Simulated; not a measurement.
# SrAl₂: vibrational heat capacity

SrAl₂, cubic, space group Fd3̄m (No. 227); a = 8.197 Å. The phonons behind the curve were computed with PBEsol by density-functional perturbation theory on 2 × 2 × 2 wavevectors, at the computed lattice constants.

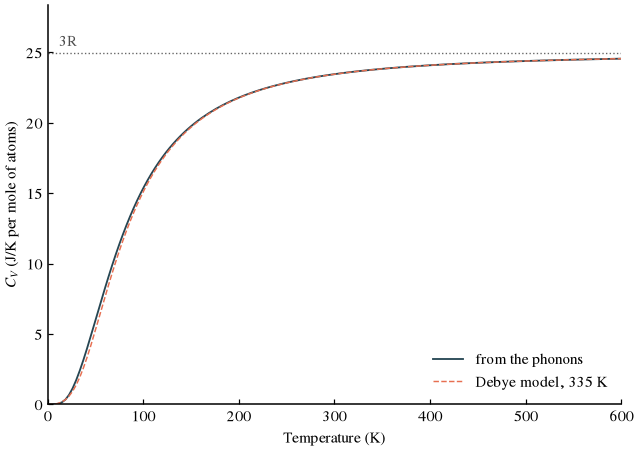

At 300 K the heat capacity is 23.5 J/K per mole of atoms, 94 % of the classical 3R = 24.9. Half of 3R is reached at 81 K and 90 % at 227 K. The highest phonon frequency is 303 cm⁻¹, which corresponds to 436 K: far below that temperature the stiffest modes are hardly excited. The dashed line is a Debye model with 335 K, taken from the second moment of the spectrum. It departs most near 49 K, where it is 0.7 J/K lower than the sum over the computed modes. All of this is harmonic, at constant volume.

Whether SrAl₂ takes this structure at room conditions isn't tested here.

Measured cost: 78 s on 2 threads of AMD EPYC 9R45 (Zen 5), shared host (DFPT phonons, PBEsol, SrAl2, 6 atoms, k-mesh 8×8×8, cutoff 420 eV, q-mesh 2×2×2).
